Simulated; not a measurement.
# PtGe: Eliashberg function

PtGe (space group Pnma, No. 62), a = 5.811 Å, b = 3.768 Å and c = 6.163 Å. Computed with PBE: phonons by linear response on 2 × 4 × 2 wavevectors and couplings interpolated to a 12 × 16 × 8 mesh, at the computed lattice constants.

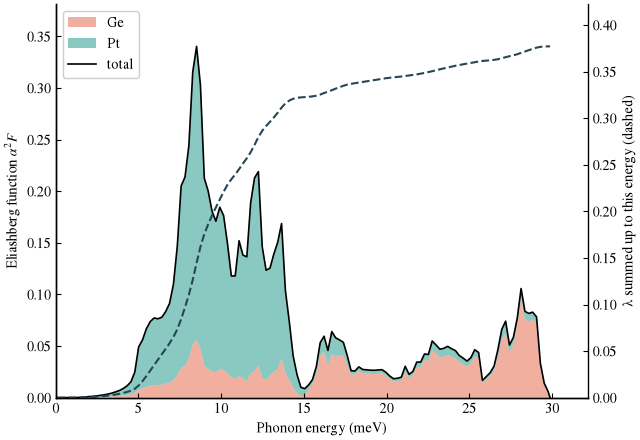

α²F counts the phonons at each energy, weighted by how strongly they scatter electrons at the Fermi level; λ is twice the integral of α²F(ω)/ω. The dashed line ends at λ = 0.38. Phonons under 9.3 meV supply half of it. Pt accounts for 75 % of λ. The logarithmic mean of the phonon energies, weighted by the coupling, is 9.9 meV.

Spin–orbit coupling is left out; with Pt in the crystal it can change these values noticeably.

Cost of the run (DFPT phonons and electron-phonon coupling, PBE, GePt, 8 atoms, k-mesh 6×8×6, cutoff 420 eV, q-mesh 2×4×2, dense mesh 12×16×8): 3.3 min of wall time on 1 × NVIDIA GB200 (shared by up to 2 runs) with 16 threads of Arm Neoverse V2, shared host.
